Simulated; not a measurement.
# Counting the atoms in a cell of YSe

YSe in the cubic space group Fm3̄m, a = 5.689 Å. Cell and atoms were relaxed with PBEsol.

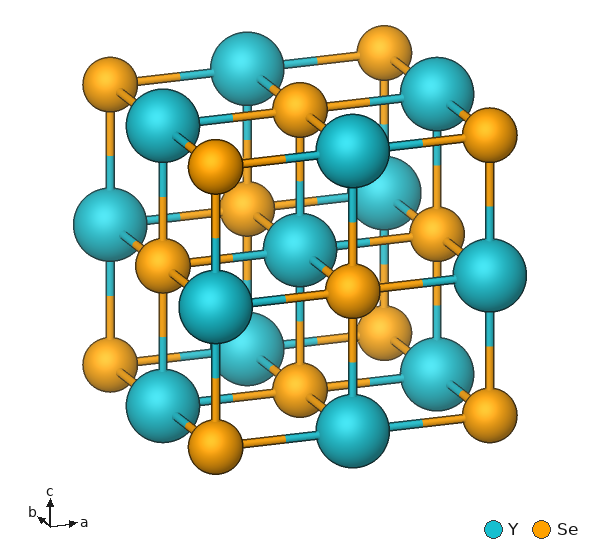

The picture shows more atoms than one cell owns: a corner is shared by eight cells, an edge by four and a face by two. That gives:

| element | place | drawn | share of each | atoms |
| --- | --- | --- | --- | --- |
| Y | on an edge | 12 | 1/4 | 3 |
| Y | inside | 1 | 1 | 1 |
| Se | at a corner | 8 | 1/8 | 1 |
| Se | on a face | 6 | 1/2 | 3 |

So the cell holds 4 Y and 4 Se, which is four formula units of YSe.

Its volume is 184.16 Å³ and the atoms in it weigh 671.51 u, so the density is 671.51 × 1.6605 / 184.16 = 6.05 g/cm³.

Measured cost: 4 s on 4 threads of Intel Xeon 6975P-C (Granite Rapids), shared host (cell relaxation, PBEsol, YSe, 2 atoms, k-mesh 12×12×12, cutoff 420 eV).
